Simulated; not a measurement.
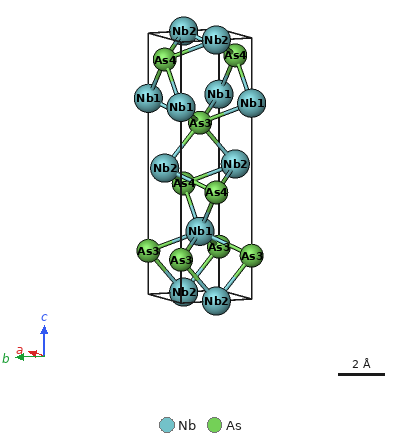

Fig. 1: The structure as given in the input (ball-and-stick view of the cell 2 times as large as that of the calculation, set on its symmetry axes, seen at an oblique angle; atoms are numbered from 1 in the order of the input).

Run report: NbAs, geometry relaxation

System: NbAs (I4₁md, 4 atoms in the cell).
Method: DFT r2SCAN, scalar-relativistic, plane waves, PAW, no spin polarisation.

The structure derives from an entry of the Crystallography Open Database. Figures and captions count atoms from 1; the log counts them from 0 in places.

### The input
```yaml
crystal:
  lattice:
    - [-1.725849834, 1.725849834, 5.8399994382]
    - [1.725849834, -1.725849834, 5.8399994382]
    - [1.725849834, 1.725849834, -5.8399994382]
  atoms:
    - { symbol: Nb, position: [0.75, 0.75, 0.0] }
    - { symbol: Nb, position: [0.5, 0.0, 0.5] }
    - { symbol: As, position: [0.166, 0.166, 0.0] }
    - { symbol: As, position: [0.916, 0.416, 0.5] }
basis:
  ecutwfc: 500
  ecutrho_ratio: 4
kpoints:
  mp_grid: { grid: [14, 14, 14] }
hamiltonian:
  xc: r2scan
scf:
  occupations: { method: gaussian, width: 0.05 }
output:
  forces: true
  stress: true
  eigenvalues: true
relax:
  f_tol: 0.02
  max_steps: 40
  cell: { stress_tol: 0.2, fix: [volume] }
```

Machine: 4 threads of Intel Xeon (Sapphire Rapids), 32 GiB of memory available, shared host.

Command:
```bash
dft run input.yaml --threads 4 --pin off --max-ram 9216MiB --backend cpu --events-out ev --progress --plain --runs-dir out
```

### What the program printed
```
basis.fft_grid_basis auto: the FFT boxes are laid along the combinations [[1, 0, 1], [0, 1, 1], [0, 0, 1]] of the cell's own vectors, 3.452, 3.452 and 6.330 Å long. The dense box has 27×27×48 points. Along the cell's own vectors, as sized, it would have 48×48×48, 3.16 times as many. Of the 8 symmetry operations that the crystal satisfies within crystal.symmetry.tolerance (time reversal apart; of a slab, those that keep its plane) the dense box along the cell's own vectors carries 8, and the one as laid loses 7 of those. basis.fft_grid_basis: typed keeps the cell's own vectors: state it where this run's energies or levels are differenced outside the engine with another run's, or held beside a run that keeps those vectors.
Engine: dft, x86_64-unknown-linux-gnu
Pseudopotentials: kind: paw
Pseudopotential: Nb, paw, valence charge 13, recommended cutoff 500 eV (meta_gga), Nb.paw
Pseudopotential: As, paw, valence charge 15, recommended cutoff 500 eV (meta_gga), As.paw
Functional definition: r2SCAN
  parameter k0 = 0.174
  parameter k1 = 0.065
  parameter a1 = 4.9479
  exchange = r2scan_x(k0 = k0, k1 = k1, a1 = a1)
  correlation = r2scan_c
Crystal: 4 atoms, lattice volume = 69.579 Å³
Basis set: ecut = 500 eV, 1785 PW (Γ), FFT grids on a1+a3, a2+a3, a3, exchange–correlation on 108×108×192 points (64 copies of the dense FFT grid, shifted against one another)
Bands: 34, of which v1, the nominal top of the filled ones, is band 28 counted from 1 (27 counted from 0)
Symmetry: 8 space group operations
Space group: I41md (ITA 109), of the structure as read, at distance tolerance 4.1e-5 Å
k-points: 244 of 2744 (time reversal used)
Non-local potential: Nb, projectors of the file, l = 0: 3, l = 1: 2, l = 2: 2, l = 3: 1
Non-local potential: As, projectors of the file, l = 0: 2, l = 1: 2, l = 2: 3, l = 3: 1
PAW form: soft (Blöchl's): semilocal exchange-correlation on the pseudo side does not see the compensation charge
PAW frozen core: Nb, regenerated for the run's functional (the file was generated under x = pbe(κ = 0.804, μ = 0.2195149727645171), c = pbe(β = 0.06672455060314922))
PAW frozen core: As, regenerated for the run's functional (the file was generated under x = pbe(κ = 0.804, μ = 0.2195149727645171), c = pbe(β = 0.06672455060314922))
PAW one-centre angular grid: Nb, 590 points (default); XC on 160 Gauss nodes
PAW one-centre angular grid: As, 590 points (default); XC on 160 Gauss nodes
Initial density: superposition of atomic densities (neutral atoms: chi_scale 0, normalization atom), corrected by the library's trained network
Initial wavefunctions: pseudopotential atomic-orbital guess
Functional: x = r2scan, c = r2scan; τ floored in thin density (d = 2e-4 eV/Å³)
SCF iter   1: F=—  HF=-18859.553031 eV  |F-HF|=—  |Δ(HF+E_count)|=         —  Δρ=1.39e-2  dr2=1.92e-1  dr2_τ=3.59e-2  ethr=1.77e-3  ⟨swp⟩=6.0  Hψ=31441  notcnv=0
preconditioner: auto → Kerker (q_TF=auto, 2.631 Å⁻¹)  [metal: Δε(μ)=0.039 eV  Ē_g=7.463 eV  σ=0.050 eV  W_gap=0.39  n_scr=24 (ndim 8)  ℏωp=19.9 eV  f_vac=0.000  D(μ)=0.46/eV (n_scr^D=2)]
SCF iter   2: F=—  HF=-18859.574405 eV  |F-HF|=—  |Δ(HF+E_count)|=   2.14e-2  Δρ=6.47e-3  dr2=2.90e-2  dr2_τ=3.12e-3  ethr=3.42e-4  ⟨swp⟩=2.2  Hψ=14338  notcnv=0  defer=368
SCF iter   3: F=—  HF=-18859.576087 eV  |F-HF|=—  |Δ(HF+E_count)|=   1.68e-3  Δρ=2.47e-3  dr2=2.93e-3  dr2_τ=1.36e-4  ethr=5.17e-5  ⟨swp⟩=3.0  Hψ=15733  notcnv=0  defer=368
SCF iter   4: F=—  HF=-18859.577568 eV  |F-HF|=—  |Δ(HF+E_count)|=   1.48e-3  Δρ=9.96e-4  dr2=5.12e-4  dr2_τ=1.99e-5  ethr=5.24e-6  ⟨swp⟩=3.0  Hψ=14704  notcnv=0  defer=368
SCF iter   5: F=—  HF=-18859.577937 eV  |F-HF|=—  |Δ(HF+E_count)|=   3.69e-4  Δρ=2.25e-4  dr2=3.70e-5  dr2_τ=1.31e-6  ethr=9.14e-7  ⟨swp⟩=2.4  Hψ=11676  notcnv=0  defer=368
SCF iter   6: F=—  HF=-18859.577961 eV  |F-HF|=—  |Δ(HF+E_count)|=   2.37e-5  Δρ=6.18e-5  dr2=2.85e-6  dr2_τ=1.37e-7  ethr=6.61e-8  ⟨swp⟩=2.0  Hψ=10858  notcnv=0  defer=368
SCF iter   7: F=—  HF=-18859.577962 eV  |F-HF|=—  |Δ(HF+E_count)|=   1.86e-6  Δρ=1.47e-5  dr2=2.07e-7  dr2_τ=3.57e-9  ethr=5.09e-9  ⟨swp⟩=2.0  Hψ=10600  notcnv=0  defer=368
SCF iter   8: F=-18859.577963 eV  HF=-18859.577963 eV  |F-HF|=7.71e-9  |Δ(HF+E_count)|=   1.33e-7  Δρ=3.86e-6  dr2=1.08e-8  dr2_τ=2.00e-10  ethr=1.79e-10  ⟨swp⟩=8.9  Hψ=31402  notcnv=0
SCF 1 converged in 8 iterations: F = -18859.577963 eV  dr2 = 1.08e-8
  greatest PAW one-centre occupation: 1.000 electrons in one spin orbital (limit 2), on the Nb atom at site 1 (counted from 0), in its partial waves of l = 0
relax step   1: F+E_penalty+E_count = -18859.57796260 eV  Δ(F+E_penalty+E_count) = +0.000e0 eV  max|allowed force component| = 2.796e-1 eV/Å  Δτ_max = 0.0000 Å  P = +1.932 GPa  Ω = 69.579 Å³  fix = [volume]  reactions: volume +1.932 GPa  (8 SCF iters, dr2 threshold 1.00e-7 eV, accepted)
Basis set: ecut = 500 eV, 1769 PW (Γ), FFT grids on a1+a3, a2+a3, a3, exchange–correlation on 108×108×192 points (64 copies of the dense FFT grid, shifted against one another)
Initial density: handed on by an earlier stage of this run
Initial wavefunctions: those handed on with the density
iter 1 solved again at ethr=2.33e-6 eV; its pass at ethr=3.10e-3 eV (dr2=1.30e-3 eV) is discarded
SCF iter   1: F=—  HF=-18859.554353 eV  |F-HF|=—  |Δ(HF+E_count)|=         —  Δρ=1.58e-3  dr2=1.48e-3  dr2_τ=5.02e-2  ethr=2.33e-6  ⟨swp⟩=2.0  Hψ=36002  notcnv=0
preconditioner: auto → Kerker (q_TF=auto, 2.631 Å⁻¹)  [metal: Δε(μ)=0.010 eV  Ē_g=7.328 eV  σ=0.050 eV  W_gap=0.11  n_scr=24 (ndim 8)  ℏωp=19.9 eV  f_vac=0.000  D(μ)=0.51/eV (n_scr^D=2)]
SCF iter   2: F=—  HF=-18859.582971 eV  |F-HF|=—  |Δ(HF+E_count)|=   2.86e-2  Δρ=1.14e-3  dr2=6.34e-4  dr2_τ=3.04e-5  ethr=2.33e-6  ⟨swp⟩=2.0  Hψ=16592  notcnv=0
SCF iter   3: F=—  HF=-18859.583137 eV  |F-HF|=—  |Δ(HF+E_count)|=   1.66e-4  Δρ=3.19e-4  dr2=7.84e-5  dr2_τ=6.81e-6  ethr=1.13e-6  ⟨swp⟩=2.0  Hψ=10665  notcnv=0
SCF iter   4: F=—  HF=-18859.583147 eV  |F-HF|=—  |Δ(HF+E_count)|=   1.05e-5  Δρ=1.29e-4  dr2=5.82e-6  dr2_τ=4.58e-7  ethr=1.40e-7  ⟨swp⟩=2.0  Hψ=11889  notcnv=0
SCF iter   5: F=—  HF=-18859.583150 eV  |F-HF|=—  |Δ(HF+E_count)|=   3.09e-6  Δρ=4.55e-5  dr2=1.02e-6  dr2_τ=9.22e-8  ethr=1.04e-8  ⟨swp⟩=2.0  Hψ=10733  notcnv=0
SCF iter   6: F=-18859.583151 eV  HF=-18859.583151 eV  |F-HF|=6.38e-8  |Δ(HF+E_count)|=   5.11e-7  Δρ=2.03e-5  dr2=2.07e-7  dr2_τ=1.98e-8  ethr=7.14e-10  ⟨swp⟩=5.0  Hψ=31415  notcnv=0
SCF 2 converged in 6 iterations: F = -18859.583151 eV  dr2 = 2.07e-7
relax step   2: F+E_penalty+E_count = -18859.58315069 eV  Δ(F+E_penalty+E_count) = -5.188e-3 eV  max|allowed force component| = 1.481e-1 eV/Å  Δτ_max = 0.0173 Å  P = +1.911 GPa  Ω = 69.579 Å³  energy of the carried Pulay correction = -1.327e-17 eV  fix = [volume]  reactions: volume +1.911 GPa  (6 SCF iters, dr2 threshold 4.00e-7 eV, accepted)
iter 1 solved again at ethr=1.83e-7 eV; its pass at ethr=3.10e-3 eV (dr2=1.03e-4 eV) is discarded
SCF iter   1: F=—  HF=-18859.580956 eV  |F-HF|=—  |Δ(HF+E_count)|=         —  Δρ=4.96e-4  dr2=1.08e-4  dr2_τ=7.03e-3  ethr=1.83e-7  ⟨swp⟩=2.3  Hψ=33974  notcnv=0
preconditioner: auto → Kerker (q_TF=auto, 2.631 Å⁻¹)  [metal: Δε(μ)=0.014 eV  Ē_g=7.329 eV  σ=0.050 eV  W_gap=0.16  n_scr=24 (ndim 8)  ℏωp=19.9 eV  f_vac=0.000  D(μ)=0.51/eV (n_scr^D=2)]
SCF iter   2: F=—  HF=-18859.585079 eV  |F-HF|=—  |Δ(HF+E_count)|=   4.12e-3  Δρ=4.19e-4  dr2=7.15e-5  dr2_τ=4.44e-6  ethr=1.83e-7  ⟨swp⟩=2.0  Hψ=15144  notcnv=0
SCF iter   3: F=—  HF=-18859.585106 eV  |F-HF|=—  |Δ(HF+E_count)|=   2.69e-5  Δρ=1.90e-4  dr2=1.84e-5  dr2_τ=1.23e-6  ethr=1.28e-7  ⟨swp⟩=1.2  Hψ=8904  notcnv=0
SCF iter   4: F=-18859.585115 eV  HF=-18859.585115 eV  |F-HF|=2.25e-7  |Δ(HF+E_count)|=   9.06e-6  Δρ=2.48e-5  dr2=3.65e-7  dr2_τ=2.82e-8  ethr=7.14e-10  ⟨swp⟩=4.0  Hψ=39914  notcnv=0
SCF 3 converged in 4 iterations: F = -18859.585115 eV  dr2 = 3.65e-7
relax step   3: F+E_penalty+E_count = -18859.58511534 eV  Δ(F+E_penalty+E_count) = -1.965e-3 eV  max|allowed force component| = 2.075e-4 eV/Å  Δτ_max = 0.0065 Å  P = +1.925 GPa  Ω = 69.579 Å³  energy of the carried Pulay correction = -4.424e-18 eV  fix = [volume]  reactions: volume +1.925 GPa  (4 SCF iters, dr2 threshold 4.00e-7 eV, accepted)
Initial wavefunctions: pseudopotential atomic-orbital guess (no wavefunctions were taken with the density)
iter 1 solved again at ethr=7.31e-8 eV; its pass at ethr=3.10e-3 eV (dr2=4.10e-5 eV) is discarded
SCF iter   1: F=—  HF=-18859.585118 eV  |F-HF|=—  |Δ(HF+E_count)|=         —  Δρ=2.67e-5  dr2=3.72e-7  dr2_τ=1.03e-7  ethr=7.31e-8  ⟨swp⟩=3.8  Hψ=53698  notcnv=0
preconditioner: auto → Kerker (q_TF=auto, 2.631 Å⁻¹)  [metal: Δε(μ)=0.016 eV  Ē_g=7.328 eV  σ=0.050 eV  W_gap=0.17  n_scr=24 (ndim 8)  ℏωp=19.9 eV  f_vac=0.000  D(μ)=0.51/eV (n_scr^D=2)]
SCF iter   2: F=—  HF=-18859.585115 eV  |F-HF|=—  |Δ(HF+E_count)|=   2.45e-6  Δρ=1.82e-5  dr2=2.01e-7  dr2_τ=1.18e-8  ethr=6.64e-10  ⟨swp⟩=2.1  Hψ=11128  notcnv=0
SCF iter   3: F=—  HF=-18859.585115 eV  |F-HF|=—  |Δ(HF+E_count)|=   1.93e-7  Δρ=3.85e-6  dr2=1.48e-8  dr2_τ=7.31e-10  ethr=3.60e-10  ⟨swp⟩=2.0  Hψ=11782  notcnv=0
SCF iter   4: F=—  HF=-18859.585115 eV  |F-HF|=—  |Δ(HF+E_count)|=   4.46e-9  Δρ=2.08e-6  dr2=1.16e-9  dr2_τ=3.76e-10  ethr=2.63e-11  ⟨swp⟩=2.0  Hψ=14643  notcnv=0
SCF iter   5: F=-18859.585115 eV  HF=-18859.585115 eV  |F-HF|=8.73e-11  |Δ(HF+E_count)|=   3.62e-9  Δρ=3.97e-7  dr2=7.00e-11  dr2_τ=1.05e-11  ethr=1.14e-12  ⟨swp⟩=4.3  Hψ=27869  notcnv=0
SCF 4 converged in 5 iterations: F = -18859.585115 eV  dr2 = 7.00e-11
relax step   4: F+E_penalty+E_count = -18859.58511527 eV  Δ(F+E_penalty+E_count) = +7.136e-8 eV  max|allowed force component| = 1.805e-4 eV/Å  Δτ_max = 0.0000 Å  P = +1.925 GPa  Ω = 69.579 Å³  fix = [volume]  reactions: volume +1.925 GPa  stress off target by 4.99e-2 GPa on what of the cell is left free  SCF on the basis re-selected at this cell (its energy is not comparable with the rows above)  (5 SCF iters)
```

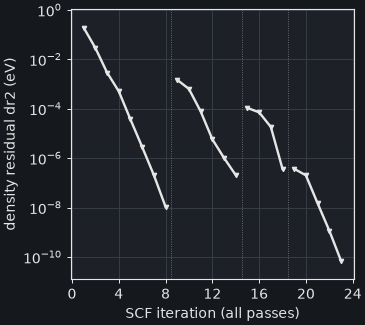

Fig. 2: Convergence of the self-consistent field: density residual dr2 against the SCF iteration. The dotted lines part the SCF passes of the relaxation: geometry steps, rejected trials and re-solves on a re-selected basis. The passes take 8, 6, 4 and 5 iterations.

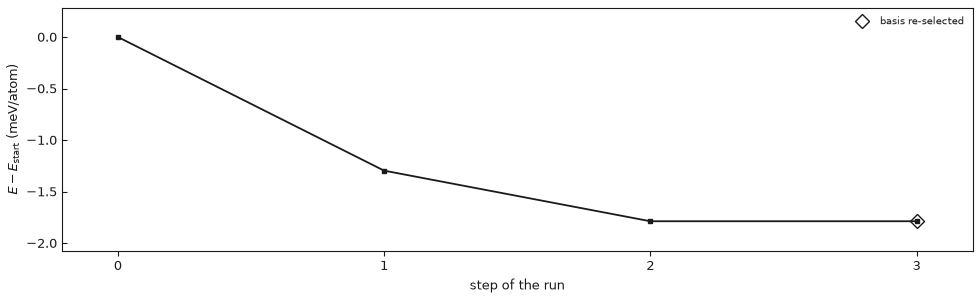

Fig. 3: Progress of the relaxation, step by step (the first geometry is step 0 here and step 1 in the log). Over 2 geometry steps the energy falls by 1.8 meV per atom. The largest force component goes from 0.28 to 0.00018 eV/Å. The pressure goes from 1.93 to 1.93 GPa. The largest moves relative to the cell, 0.011 Å, are those of Nb1, Nb2, As3 and As4. Largest moves by element: Nb 0.011 Å, As 0.011 Å. Distances before and after: Nb1–As4 2.596 → 2.615 Å, Nb1–As3 2.631 → 2.620 Å. The space group stays I4_1md (No. 109). A last SCF at the same geometry on a re-selected plane-wave basis shifts the energy by next to nothing (0.0 meV per atom). (Atoms are counted from 1 in the order of the input.)

```
basis re-selected at this cell: Δ(F+E_penalty+E_count) = +7.136e-8 eV, ΔP = -0.000 GPa vs the last step (what re-selecting the basis moved, of the pressure what is left beyond the Pulay correction that the steps carried, after the strain that the cell walked since its last selection, with what the two solves' SCF thresholds leave and, on support functions, any second-order correction that the steps lacked; it is no measure of the basis error at this ecutwfc). This SCF's stress stands 4.99e-2 GPa from its target on what of the cell is left free (relax.cell.stress_tol is 2.00e-1 GPa) and its largest allowed force component is 1.81e-4 eV/Å (relax.f_tol is 2.00e-2 eV/Å): within both
SCF converged after 5 iterations
Free energy (F): -18859.585115 eV
Harris-Foulkes:  -18859.585115 eV  (|F-HF|=8.73e-11)
Internal energy: -18859.584475 eV  (E = F + TS)
E sigma→0 (E₀):  -18859.584795 eV
Entropy (-TS):   -0.000640 eV (-0.160 meV/atom)
Fermi energy:    16.305242 eV
--- Per-component energies (eV) ---
  E_band       = -527.454204
  E_kinetic    = 997.038023
  E_local      = -4330.643007  (includes V_loc(G=0)·N_el)
  E_nonlocal   = -1101.157343
  E_hartree    = 2145.986603
  E_xc         = -490.584620
  E_vxc        = -645.499367  (∫ρ·V_xc dr)
  E_paw        = -9876.803413  (= ΣΔE_a)
  E_vpaw       = 222.583731  (= ΣTr[D̂ρ^β])
  E_aug_tail   = -0.000003  (compensation charges beyond the density's cutoff)
  E_vtau       = 38.250627  (kinetic-family band-sum trace: ∫τ·v_τ [+ j·A + Jᵃ·Aᵃ] dr)
  E_ewald      = -6200.121038
  E_core_change = -3.299677  (= ΣΔE_core)
  E_smearing   = -0.000640  (= −TS)
  E_closure    = -0.000000  (closes the sum)
  Σ components = -18859.585115   (vs F -18859.585115, Δ=0.00e0)
--- Forces (eV/Å), atoms counted from 1 ---
  atom   1  Nb    -0.00000000    -0.00000000     0.00018147
  atom   2  Nb     0.00000000     0.00000000     0.00018147
  atom   3  As    -0.00000000     0.00000000    -0.00017955
  atom   4  As     0.00000000     0.00000000    -0.00017955
  max |Σ_I F_I| component: 3.84e-6 eV/Å
--- Stress (GPa, compression-positive) ---
        1.950151       0.000000      -0.000000
        0.000000       1.950151       0.000000
       -0.000000      -0.000000       1.875274
  P = ⅓ Tr σ = 1.9252 GPa (19.252 kbar)
--- Band table (eV; the first three rows and the last of 244) ---
  k-point 0: bands = ["-40.7273", "-40.6963", "-19.9877", "-19.9877", "-19.9717", "-19.9685", "-19.9667", "-19.9651", "-19.9598", "-19.9570", "-19.9570", "-19.9546", "-16.2349", "-16.1013", "-16.1013", "-15.9562", "-15.9562", "-15.9008", "2.4063", "4.7590", "9.7887", "13.3022", "13.9217", "13.9217", "14.1522", "14.5060", "14.7906", "14.7906", "17.0601", "17.6495", "18.8701", "19.4086", "19.4086", "20.2102"]
  k-point 1: bands = ["-40.7255", "-40.6954", "-19.9882", "-19.9874", "-19.9712", "-19.9682", "-19.9677", "-19.9666", "-19.9594", "-19.9570", "-19.9560", "-19.9540", "-16.2287", "-16.1121", "-16.1101", "-15.9679", "-15.9638", "-15.8998", "2.5390", "4.8027", "9.8712", "13.0146", "13.7905", "13.9457", "13.9625", "14.2838", "14.8682", "15.0021", "16.8679", "17.4122", "18.8301", "19.1901", "19.6249", "20.0642"]
  k-point 2: bands = ["-40.7206", "-40.6930", "-19.9898", "-19.9863", "-19.9712", "-19.9701", "-19.9693", "-19.9671", "-19.9582", "-19.9566", "-19.9541", "-19.9528", "-16.2137", "-16.1414", "-16.1313", "-15.9977", "-15.9848", "-15.8996", "2.9124", "4.9079", "10.1421", "12.4035", "13.1580", "13.4154", "13.5687", "14.4651", "15.2216", "15.3323", "16.6224", "16.8388", "18.7355", "18.9599", "20.0019", "20.1539"]
  k-point 243: bands = ["-40.7118", "-40.7118", "-19.9899", "-19.9899", "-19.9689", "-19.9689", "-19.9659", "-19.9659", "-19.9585", "-19.9585", "-19.9547", "-19.9547", "-16.1112", "-16.1112", "-16.0702", "-16.0702", "-15.9463", "-15.9463", "3.3742", "3.3742", "12.0397", "12.0397", "13.4838", "13.4838", "13.7054", "13.7054", "15.6304", "15.6304", "17.3405", "17.3405", "18.3552", "18.3552", "19.6773", "19.6773"]
--- Relaxed structure (3 steps of the walk, 3 accepted, 1 SCFs on fresh bases) ---
  F+E_penalty+E_count = -18859.58511527 eV   max|allowed force component| = 1.805e-4 eV/Å   (the final SCF, on the basis selected at the relaxed cell)
  cell:  # Å, volume = 69.5791 Å³
    - [-1.7230853093748437, 1.7230853093748437, 5.858753905639326]
    - [1.7230853093748437, -1.7230853093748437, 5.858753905639326]
    - [1.7230853093748437, 1.7230853093748437, -5.858753905639326]
  atoms:
    - { symbol: Nb, position: [0.749079867342612, 0.749079867342612, 6.386950889134294e-19] }
    - { symbol: Nb, position: [0.49907986734261206, -0.0009201326573879593, 0.5] }
    - { symbol: As, position: [0.16692013265738795, 0.16692013265738795, 8.8205719709357e-19] }
    - { symbol: As, position: [0.9169201326573879, 0.4169201326573879, 0.5] }
```

### Trajectory as extended XYZ (Å, eV, eV/Å), 4 frames, from step=1 to step=4
```
4
Lattice="-1.7259 1.7259 5.8400 1.7259 -1.7259 5.8400 1.7259 1.7259 -5.8400" Properties=species:S:1:pos:R:3:forces:R:3 step=1 energy=-18859.57796 pressure_GPa=1.93
Nb    0.0000    0.0000    8.7600    0.0000   0.0000  -0.2796
Nb    0.0000    1.7259    0.0000    0.0000   0.0000  -0.2796
As    0.0000    0.0000    1.9389    0.0000   0.0000   0.2797
As    0.0000    1.7259    4.8589    0.0000   0.0000   0.2797
4
Lattice="-1.7230 1.7230 5.8595 1.7230 -1.7230 5.8595 1.7230 1.7230 -5.8595" Properties=species:S:1:pos:R:3:forces:R:3 step=2 energy=-18859.58315 pressure_GPa=1.91
Nb    0.0000    0.0000    8.7720    0.0000   0.0000   0.1481
Nb    0.0000    1.7230   -0.0173    0.0000   0.0000   0.1481
As    0.0000    0.0000    1.9627    0.0000   0.0000  -0.1480
As    0.0000    1.7230    4.8924    0.0000   0.0000  -0.1480
4
Lattice="-1.7231 1.7231 5.8588 1.7231 -1.7231 5.8588 1.7231 1.7231 -5.8588" Properties=species:S:1:pos:R:3:forces:R:3 step=3 energy=-18859.58512 pressure_GPa=1.93
Nb    0.0000    0.0000    8.7773    0.0000   0.0000   0.0003
Nb    0.0000    1.7231   -0.0108    0.0000   0.0000   0.0003
As    0.0000    0.0000    1.9559    0.0000   0.0000  -0.0002
As    0.0000    1.7231    4.8853    0.0000   0.0000  -0.0002
4
Lattice="-1.7231 1.7231 5.8588 1.7231 -1.7231 5.8588 1.7231 1.7231 -5.8588" Properties=species:S:1:pos:R:3:forces:R:3 step=4 energy=-18859.58512 pressure_GPa=1.93
Nb    0.0000    0.0000    8.7773    0.0000   0.0000   0.0002
Nb    0.0000    1.7231   -0.0108    0.0000   0.0000   0.0002
As    0.0000    0.0000    1.9559    0.0000   0.0000  -0.0002
As    0.0000    1.7231    4.8853    0.0000   0.0000  -0.0002
```

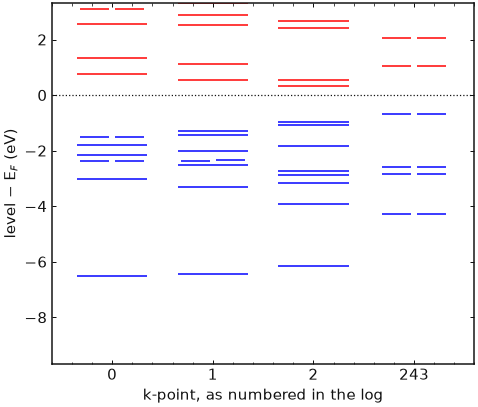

Fig. 4: Kohn–Sham levels near the Fermi level (dotted) at the few k-points that the log prints; levels within 0.02 eV of each other stand side by side. The system is metallic on the full mesh.

### Key numbers

- outcome: converged
- space group (tolerance 0.01 Å): I4₁md (109)
- electrons treated: 56
- free energy: −18859.5851 eV
- Fermi energy: 16.305 eV
- gap on the k-point mesh: none (metallic)
- pressure: 1.93 GPa
- final volume: 69.58 Å³
- largest force (length of the vector) at the end: under 0.001 eV/Å
- final cell: a = 6.345 Å, b = 6.345 Å, c = 6.345 Å, α = 148.49°, β = 148.49°, γ = 45.17°
- wall time: 67 s (CPU time 4.4 min)
- peak memory: 0.99 GiB
